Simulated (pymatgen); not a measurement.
# Site occupancy in a powder pattern: Ti for Si in Nb₃Si

Nb₃Si in the cubic space group Pm3̄m, with a = 4.220 Å. Kinematic patterns for neutrons of 2.41 Å, with 50 % of the Si atoms replaced at random by Ti. Each pattern is scaled to its strongest line.

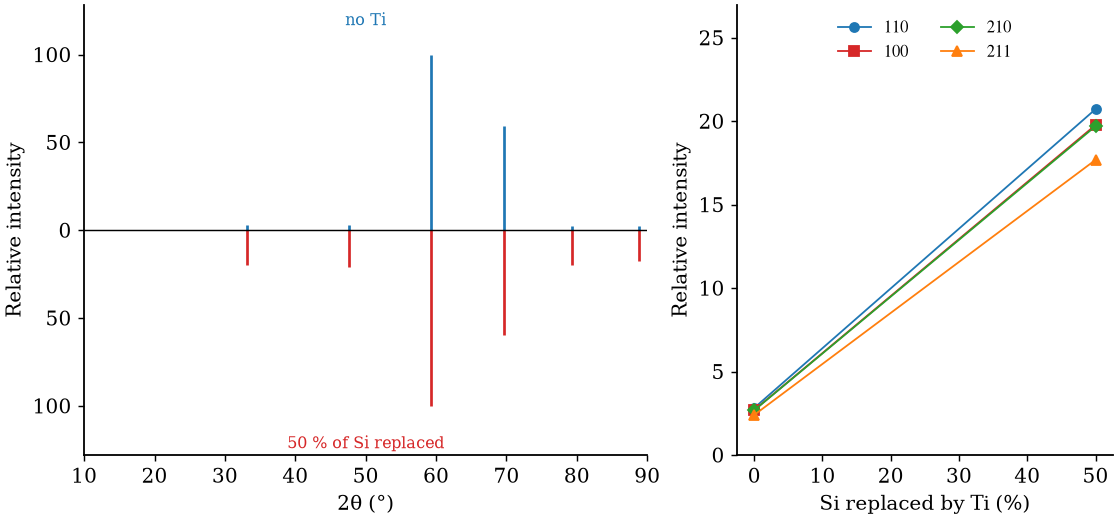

(110) at 47.63° changes most, from 3 % of the strongest line to 21 %. For neutrons Si has a scattering length of 4.1 fm and Ti one of −3.4 fm, so the site's average goes to 0.4 fm. The cell was kept fixed, so the lines stay where they are; in a real solid solution the lattice constants would change too and shift them.

Values given without a source come from calculations.

Measured cost of the runs behind these results (pymatgen, neutron powder pattern, Nb3Si): 2 runs, 1.2 s each, on 1 thread of Arm Neoverse V2, shared host.
